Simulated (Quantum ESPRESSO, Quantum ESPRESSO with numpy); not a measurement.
# LiBr: polar coupling, polarons and model mobilities

Wanted: Fröhlich constants, polaron energies and a first estimate of mobilities in LiBr.

Method: DFT LDA, scalar-relativistic, plane waves, PseudoDojo norm-conserving pseudopotentials, in Quantum ESPRESSO 7.5.

### Step 1. Set-up

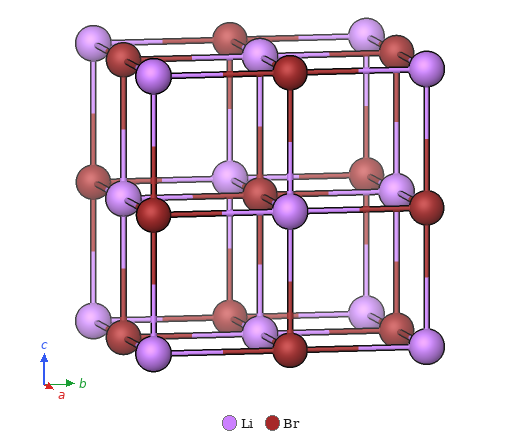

The cell as given, slightly off an axis (lithium purple, bromine red). This picture shows the conventional cell, with its axes. Some periodic images of atoms are drawn too.

### Step 2. Ground state

The self-consistent density of the unstrained cell, on which its band runs build.

scf.in reads:

```
 &control
    calculation='scf',
    prefix='x',
    outdir='./tmp',
    pseudo_dir='./pseudo',
    tprnfor=.true.,
    tstress=.true.,
 /
 &system
    ibrav=0,
    nat=2,
    ntyp=2,
    ecutwfc=74.0,
    occupations='fixed',
    nbnd=7,
 /
 &electrons
    conv_thr=1.0d-12,
    mixing_beta=0.7,
    electron_maxstep=100,
 /
ATOMIC_SPECIES
 Li      6.9400  Li.upf
 Br     79.9040  Br.upf
CELL_PARAMETERS angstrom
     0.000000000    2.750650000    2.750650000
     2.750650000    0.000000000    2.750650000
     2.750650000    2.750650000    0.000000000
ATOMIC_POSITIONS crystal
 Li     0.000000000   0.000000000   0.000000000
 Br     0.500000000   0.500000000   0.500000000
K_POINTS automatic
 8 8 8 0 0 0
```

On the command line:

```bash
OMP_NUM_THREADS=1 mpirun -n 4 pw.x -nk 4 -in scf.in > scf.out
```

Log:

```text
Program PWSCF v.7.5

     This program is part of the open-source Quantum ESPRESSO suite
     for quantum simulation of materials; please cite
         "P. Giannozzi et al., J. Phys.:Condens. Matter 21 395502 (2009);
         "P. Giannozzi et al., J. Phys.:Condens. Matter 29 465901 (2017);
         "P. Giannozzi et al., J. Chem. Phys. 152 154105 (2020);
     in publications or presentations arising from this work. More details at

     Message from routine setup:
[...]
Total force =     0.000000     Total SCF correction =     0.000000

     Computing stress (Cartesian axis) and pressure

          total   stress  (Ry/bohr**3)                   (kbar)     P=      -28.13
  -0.00019120   0.00000000  -0.00000000          -28.13        0.00       -0.00
   0.00000000  -0.00019120   0.00000000            0.00      -28.13        0.00
  -0.00000000   0.00000000  -0.00019120           -0.00        0.00      -28.13

     Writing all to output data dir ./tmp/x.save/ :
     XML data file, charge density, pseudopotentials, collected wavefunctions

   JOB DONE.
[key lines of the parts left out:]
!    total energy              =     -46.02898870 Ry
convergence has been achieved in   8 iterations
```

Wall time 5 s (4 MPI ranks of Intel Xeon Platinum 8259CL at 2.50GHz (Skylake/Cascade Lake), shared host); peak memory 0.08 GiB; 19 s of CPU time.

This step gave:

```
free energy                  : -626.2563 eV
energy per atom              : -313.1281 eV
volume per atom              : 20.81 Å³
pressure                     : -2.813 GPa
gap on the ground-state mesh : 4.644 eV
```

At this level the gap is 4.64 eV on the k-mesh of the self-consistent run, which can miss the band edges.

### Step 3. Curvature at the band edges

Central differences along 13 directions give the curvature at each extremum. Two step lengths are used, which the caption names.

bands.in reads:

```
 &control
  verbosity = 'high'
    calculation='bands',
    prefix='x',
    outdir='./tmp',
    pseudo_dir='./pseudo',
 /
 &system
  nbnd = 13
    ibrav=0,
    nat=2,
    ntyp=2,
    ecutwfc=74.0,
    occupations='fixed',
 /
 &electrons
  diago_full_acc = .true.
  diago_thr_init = 1.0d-9
    conv_thr=1.0d-12,
    mixing_beta=0.7,
    electron_maxstep=100,
 /
ATOMIC_SPECIES
 Li      6.9400  Li.upf
 Br     79.9040  Br.upf
CELL_PARAMETERS angstrom
     0.000000000    2.750650000    2.750650000
     2.750650000    0.000000000    2.750650000
     2.750650000    2.750650000    0.000000000
ATOMIC_POSITIONS crystal
 Li     0.000000000   0.000000000   0.000000000
 Br     0.500000000   0.500000000   0.500000000
K_POINTS crystal
 159
   0.000000000  0.000000000  0.000000000 1
   0.000000000  0.003502236  0.003502236 1
   0.003502236  0.000000000  0.003502236 1
   0.003502236  0.003502236  0.000000000 1
   0.002476455  0.002476455  0.004952910 1
  -0.002476455  0.002476455  0.000000000 1
   0.002476455  0.004952910  0.002476455 1
  -0.002476455  0.000000000  0.002476455 1
      [... 151 more points cut here ...]
```

On the command line:

```bash
OMP_NUM_THREADS=1 mpirun -n 4 pw.x -nk 4 -in bands.in > bands.out
```

Log:

```text
[banner, memory and clock lines left out]
Program PWSCF v.7.5

     Atomic positions and unit cell read from directory:
     ./tmp/x.save/

     Message from routine setup:
     using ibrav=0 with symmetry is DISCOURAGED, use correct ibrav instead

     G-vector sticks info

     bravais-lattice index     =            0
     lattice parameter (alat)  =       7.3510  a.u.
     unit-cell volume          =     280.8876 (a.u.)^3
     number of atoms/cell      =            2
     number of atomic types    =            2
     number of electrons       =        10.00
[...]
k = 0.0000 0.0050-0.0000 (  2975 PWs)   bands (ev):

   -41.5386 -11.7333   1.7647   1.7651   1.7651   6.4103  12.1461  12.1472
    12.1472  13.7113  13.7190  13.7190  14.9419

          k = 0.0000 0.0000 0.0050 (  2975 PWs)   bands (ev):

   -41.5386 -11.7333   1.7647   1.7651   1.7651   6.4103  12.1461  12.1472
    12.1472  13.7113  13.7190  13.7190  14.9419

     [... levels at further points cut ...]
          k = 0.0286-0.1464 0.0892 (  3016 PWs)   bands (ev):

   -41.5383 -11.6524   1.0959   1.5826   1.7340   7.1196  11.1941  11.6415
    11.9687  12.4308  13.8596  14.3160  16.2286

     XML data file, pseudopotentials, collected wavefunctions
```

Wall time 26 s (4 MPI ranks); peak memory 0.09 GiB; 1.7 min of CPU time.

This step gave:

```
gap                             : 4.637 eV
least direct gap at the extrema : 4.644 eV
```

Principal masses from central differences at 0.008 and 0.03 1/Å; none where several bands meet, where no mass tensor could be fitted or where the gap at the point is too small for a parabola; 0.04 and 0.08 1/Å away from Γ, extrapolated to zero step, since the plane-wave count jumps with k. Band extrema:

| band | point | k1 | k2 | k3 | valleys in the zone | degeneracy | E - E_VBM (eV) | direct gap there (eV) | m1 (m_e) | m2 (m_e) | m3 (m_e) | DOS mass of one valley (m_e) | conductivity mass (m_e) | non-parabolicity (1/eV) |
| --- | --- | --- | --- | --- | --- | --- | --- | --- | --- | --- | --- | --- | --- | --- |
| conduction | Γ | 0 | 0 | 0 | 1 | 1 | 4.637 | 4.644 | 0.337 | 0.337 | 0.337 | 0.337 | 0.337 | - |
| conduction | L | 0 | 0 | 0.5 | 4 | 1 | 5.348 | 5.617 | 0.276 | 0.276 | 1.4 | 0.474 | 0.376 | - |
| valence | Γ-K 0.22 | 0 | 0.0833 | -0.0833 | 12 | 1 | 0 | 5.29 | 0.464 | 1.69 | 10.1 | 2 | 1.05 | - |

The refined gap is 4.637 eV, 7 meV under the value on the ground-state mesh, which misses an extremum.

### Step 4. Deformation potentials

Levels of different cells share no zero. Differences between bands need none; single edges are taken against the potential at the nuclei and a deep semicore band.

This step: DFT LDA, scalar-relativistic, plane waves, PseudoDojo norm-conserving pseudopotentials (Quantum ESPRESSO with numpy post-processing).

Numbers from this step:

- bulk modulus: 20.2 GPa
- conduction volume potential: -2.905 eV, from the deepest semicore band
- valence volume potential: 1.396 eV, from the deepest semicore band
- C11: 34.4 GPa
- C12: 13.1 GPa
- C44: 18.1 GPa
- effective acoustic potentials: 2.91 eV, electrons, as the scattering model takes them: the volume part, with a shear part where a uniaxial potential or b and d were obtained; below cubic symmetry the r.m.s. over the strain directions that were run, each counted once
- volume deformation potential of the gap: -4.302 eV, dE_gap/dlnV
- pressure coefficient of the gap: 212.4 meV/GPa

Central differences at +-0.01; hydro per unit volume strain; trig: xy = yz = xz; mean over a degenerate set; potential at the nuclei: smooth potential under a Gaussian of 0.2 Å, mean over atoms; neither reference gives absolute potentials. Deformation, by row:

| strain | band | point | kx (Å⁻¹) | ky (Å⁻¹) | kz (Å⁻¹) | dE/d(strain), from the electrostatic potential at the nuclei (eV) | the same from the deepest semicore band (eV) | lowest branch less the mean (eV) | highest branch less the mean (eV) |
| --- | --- | --- | --- | --- | --- | --- | --- | --- | --- |
| hydro | conduction | Γ | 0 | 0 | 0 | -4.114 | -2.905 | - | - |
| hydro | valence | Γ-K 0.22 | 0 | 0.19 | -0.19 | 0.187 | 1.396 | - | - |
| zz | conduction | Γ | 0 | 0 | 0 | -4.109 | -2.901 | - | - |
| zz | valence | Γ-K 0.22 | 0 | 0.19 | -0.19 | 0.485 | 1.692 | - | - |
| zz | valence | Γ-K 0.22 | 0.19 | -0.19 | 0 | -0.401 | 0.807 | - | - |
| trig | conduction | Γ | 0 | 0 | 0 | -0.029 | -0.028 | - | - |
| trig | valence | Γ-K 0.22 | 0 | 0.19 | -0.19 | -4.933 | -4.932 | - | - |
| trig | valence | Γ-K 0.22 | -0.19 | 0 | -0.19 | 5.82 | 5.822 | - | - |

One per cent more volume, by uniform scaling, moves the gap of 4.64 eV by -43 meV.

### Step 5. Linear response at Γ

Polar scattering is set by the two dielectric constants and the longitudinal optical modes, which linear response at the zone centre gives.

This step: DFT LDA, scalar-relativistic, plane waves, PseudoDojo norm-conserving pseudopotentials (Quantum ESPRESSO 7.5).

ph.in reads:

```
phonons
 &inputph
    prefix='x',
    outdir='./tmp',
    fildyn='g.dyn',
    tr2_ph=1.0d-16,
    epsil=.true.,
 /
0.000000000 0.000000000 0.000000000
```

scf.in is that of step 2.

On the command line:

```bash
OMP_NUM_THREADS=1 mpirun -n 4 ph.x -nk 4 -in ph.in > ph.out
```

Log:

```text
[banner, memory and clock lines left out]
Program PHONON v.7.5

     ./tmp/x.save/

     IMPORTANT: XC functional enforced from input :
     Exchange-correlation= PW
                           (   1   4   0   0   0   0   0)
     Any further DFT definition will be discarded
     Please, verify this is what you really want

     G-vector sticks info

     Reading collected, re-writing distributed wavefunctions in ./tmp/

     Number and degeneracy of irreps per q-point
       N         xq(1)         xq(2)         xq(3)   N irreps
[...]
freq (    1) =       0.136285 [THz] =       4.545969 [cm-1]
     freq (    2) =       0.136285 [THz] =       4.545969 [cm-1]
     freq (    3) =       0.136285 [THz] =       4.545969 [cm-1]
     freq (    4) =       3.836918 [THz] =     127.985824 [cm-1]
     freq (    5) =       3.836918 [THz] =     127.985824 [cm-1]
     freq (    6) =       3.836918 [THz] =     127.985824 [cm-1]
 **************************************************************************

     Mode symmetry, O_h (m-3m)  point group:

     freq (   1-   3) =          4.5  [cm-1]   --> T_1u G_15  G_4- I
     freq (   4-   6) =        128.0  [cm-1]   --> T_1u G_15  G_4- I
```

Elapsed: 61 s, on 4 MPI ranks; peak memory 0.4 GiB; 4 min of CPU time.

Numbers from this step:

```
Γ frequencies : 4.55, 4.55, 4.55, 128.0, 128.0, 128.0 cm⁻¹ (negative: imaginary), no sum rule, no LO-TO term
Γ symmetry    : T_1u G_15 G_4- I, T_1u G_15 G_4- I, T_1u G_15 G_4- I, T_1u G_15 G_4- I, T_1u G_15 G_4- I, T_1u G_15 G_4- I
```

ε∞:

```
3.50 0.00 0.00
0.00 3.50 0.00
0.00 0.00 3.50
```

Born charge (rows field, columns displacement), before the sum rule (e), principal values of the symmetric part by kind of site:

| atom | atoms with these values | low | middle | high | mean |
| --- | --- | --- | --- | --- | --- |
| Li1 | 1 | 1.24 | 1.24 | 1.24 | 1.24 |
| Br2 | 1 | -1.24 | -1.24 | -1.24 | -1.24 |

In full for Br2:

```
-1.24  0.00  0.00
 0.00 -1.24  0.00
 0.00  0.00 -1.24
```

Normalised displacements of the dynamical-matrix file; no sum rule. Modes at Γ, with each element's share of the kinetic energy:

| mode | frequency (cm⁻¹) | symmetry | Li % | Br % |
| --- | --- | --- | --- | --- |
| 1 | 4.5 | T_1u G_15 G_4- I | 8 | 92 |
| 2 | 4.5 | T_1u G_15 G_4- I | 8 | 92 |
| 3 | 4.5 | T_1u G_15 G_4- I | 8 | 92 |
| 4 | 128.0 | T_1u G_15 G_4- I | 92 | 8 |
| 5 | 128.0 | T_1u G_15 G_4- I | 92 | 8 |
| 6 | 128.0 | T_1u G_15 G_4- I | 92 | 8 |

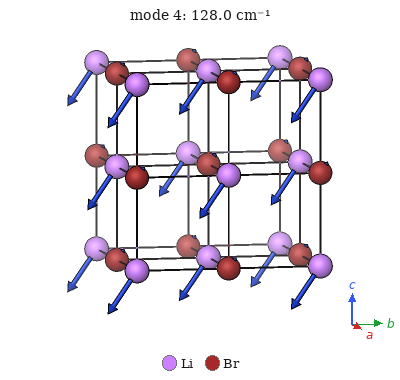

Displacement patterns of mode 4 at Γ; arrows are exaggerated. Some periodic images of atoms are drawn too.

### Step 6. dynmat.x

The dynamical matrix is diagonalised with the sum rule, and the modes' dipoles give the ionic part of the static constant.

dynmat.in reads:

```
 &input
    fildyn='g.dyn',
    asr='simple',
    fileig='dynmat.eig',
    lperm=.true.,
 /
```

On the command line:

```bash
dynmat.x -in dynmat.in > dynmat.out
```

Log:

```text
[banner, memory and clock lines left out]
Program DYNMAT v.7.5

     Reading Dynamical Matrix from file g.dyn
     ...Force constants read
     ...epsilon and Z* read
     A direction for q was not specified:TO-LO splitting will be absent

     Polarizability (A^3 units)
     multiply by 0.545080 for Clausius-Mossotti correction
         8.293185    0.000000    0.000000
        -0.000000    8.293185   -0.000000
         0.000000   -0.000000    8.293185

     IR activities are in (D/A)^2/amu units

# mode   [cm-1]    [THz]      IR
    1     -0.00   -0.0000    0.0000
    2     -0.00   -0.0000    0.0000
    3      0.00    0.0000    0.0000
    4    127.33    3.8172    5.5459
    5    127.33    3.8172    5.5459
    6    127.33    3.8172    5.5459

Electronic dielectric permittivity tensor (relative, adimensional)
[...]
... with zone-center polar mode contributions
[...]
0.000000   21.031956   -0.000000
        -0.000000   -0.000000   21.031956
```

Wall time 0.6 s (1 thread); peak memory 0.4 GiB.

Numbers from this step:

```yaml
frequencies: 0, 0, 0, 127.3, 127.3, 127.3 cm⁻¹
```

Unit eigenvectors of the mass-weighted matrix after the sum rule; no LO-TO term. The modes at Γ (shares of kinetic energy by element, %):

| mode | frequency (cm⁻¹) | symmetry | Li % | Br % |
| --- | --- | --- | --- | --- |
| 1 | 0.0 | T_1u G_15 G_4- I | 8 | 92 |
| 2 | 0.0 | T_1u G_15 G_4- I | 8 | 92 |
| 3 | 0.0 | T_1u G_15 G_4- I | 8 | 92 |
| 4 | 127.3 | T_1u G_15 G_4- I | 92 | 8 |
| 5 | 127.3 | T_1u G_15 G_4- I | 92 | 8 |
| 6 | 127.3 | T_1u G_15 G_4- I | 92 | 8 |

Each mode apart, no LO-TO term. Infrared lines, with heights relative to the strongest:

| position (cm⁻¹) | lines merged | label | IR intensity, relative |
| --- | --- | --- | --- |
| 127 | 3 | T_1u G_15 G_4- I | 100 |

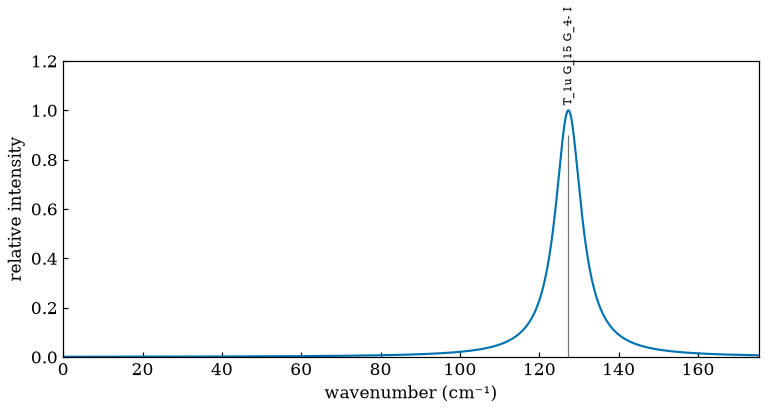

The infrared spectrum, broadened with Lorentzians of width 8 cm⁻¹; bars mark the lines.

ε₀ (ions relaxed, fixed cell):

```
21.03  0.00  0.00
 0.00 21.03  0.00
 0.00  0.00 21.03
```

### Step 7. Zone-centre modes with the field of longitudinal waves

dynmat.in reads:

```
 &input
    fildyn='g.dyn',
    asr='simple',
    fileig='dynmat.eig',
    q(1)=1.0,
    q(2)=0.0,
    q(3)=0.0,
 /
```

On the command line:

```bash
dynmat.x -in dynmat.in > dynmat.out
```

Log:

```text
[banner, memory and clock lines left out]
Program DYNMAT v.7.5

     Reading Dynamical Matrix from file g.dyn
     ...Force constants read
     ...epsilon and Z* read

     Polarizability (A^3 units)
     multiply by 0.545080 for Clausius-Mossotti correction
         8.293185    0.000000    0.000000
        -0.000000    8.293185   -0.000000
         0.000000   -0.000000    8.293185

     IR activities are in (D/A)^2/amu units

# mode   [cm-1]    [THz]      IR
    1     -0.00   -0.0000    0.0000
    2     -0.00   -0.0000    0.0000
    3      0.00    0.0000    0.0000
    4    127.33    3.8172    5.5459
    5    127.33    3.8172    5.5459
    6    311.96    9.3523    5.5459
```

The job ended after 0.6 s (1 thread; peak memory 0.4 GiB).

Numbers from this step:

| Quantity | Value |
| --- | --- |
| frequencies | 0, 0, 0, 127.3, 127.3, 312.0 cm⁻¹ |

### Step 8. Models fed with these numbers

The masses and dielectric data now enter closed formulas: Feynman's polaron for polar coupling, and, with the potentials and the stiffness, relaxation times for acoustic, polar and impurity scattering.

This step: DFT LDA, scalar-relativistic, plane waves, PseudoDojo norm-conserving pseudopotentials (Quantum ESPRESSO with numpy post-processing).

This step gave:

```
electron hydrogenic level : 10.4 meV, effective-mass donor or acceptor, conductivity mass and static constant
electron bohr radius      : 33 Å
hole hydrogenic level     : 32.4 meV, effective-mass donor or acceptor, conductivity mass and static constant
hole bohr radius          : 10.6 Å
Wannier exciton binding   : 283, 7.85 meV, with eps_inf and with eps_static
```

Parabolic valleys; elastic rates added, polar scattering with in-scattering (Rode's ladder). Electrons at 300 K, model:

| n = N_ionised (cm^-3) | mobility (cm²/Vs) | \|S\| (uV/K) | conductivity (S/cm) | power factor (uW/cm K²) |
| --- | --- | --- | --- | --- |
| 1.00e15 | 55.3 | 908 | 0.00886 | 0.0073 |
| 1.00e16 | 55.2 | 709 | 0.0885 | 0.0445 |
| 1.00e17 | 54.5 | 512 | 0.873 | 0.229 |
| 1.00e18 | 51 | 320 | 8.17 | 0.836 |
| 1.00e19 | 44.1 | 155 | 70.7 | 1.71 |
| 1.00e20 | 63.4 | 46 | 1020 | 2.15 |

[end of part 1 of 2]

[Launcher and loader lines and one remark on files are left out of these logs.]

[Logs are printed without paths, hosts, clocks, repeated set-up lines and the standing remarks that a program may print on its own settings, such as how far it seeks lower states.]

[Hosts, paths, dates, database ids (printed as entryN), source tags and the programs' standing remarks are cut or masked in the printed files.]
